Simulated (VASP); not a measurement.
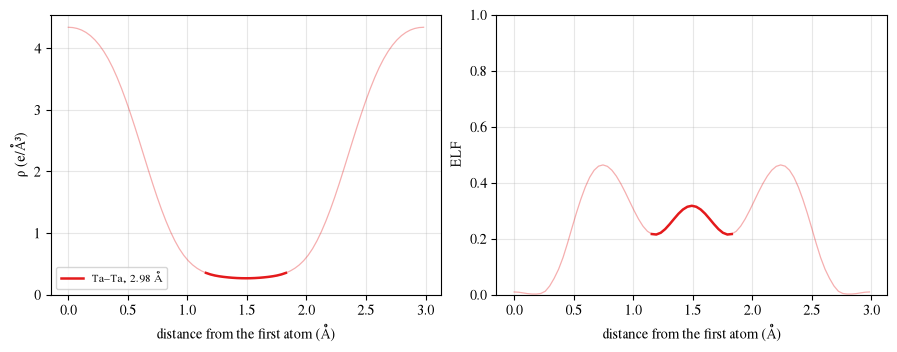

Figure. Ta. Valence pseudo-density and ELF along straight lines between neighbouring atoms. Thin, pale parts lie inside the atomic spheres.

Space group Fm-3m.

Computed with Kohn-Sham DFT of a periodic cell, PBE, VASP PAW PBE potentials, recommended (VASP 6.6.1).

In a PAW calculation such maps are meaningful between the atoms, not at the nuclei.

```
Ta
1.0
     4.22000    0.00000    0.00000
     0.00000    4.22000    0.00000
     0.00000    0.00000    4.22000
Ta
4
Cartesian
  0.0000 0.0000 0.0000
  2.1100 2.1100 0.0000
  2.1100 0.0000 2.1100
  0.0000 2.1100 2.1100
```

> What can be read from the curves?

Ta–Ta (2.98 Å): ρ at the midpoint is about 0.27 e/Å³; the ELF is about 0.30 at the midpoint.

Run time: the PBE single point behind this took 16 s (wall time) on one MPI rank of Intel Xeon Platinum 8488C (Sapphire Rapids). The command was `mpirun -np 1 vasp_std > vasp.out`. The host was shared, so the time is rough.
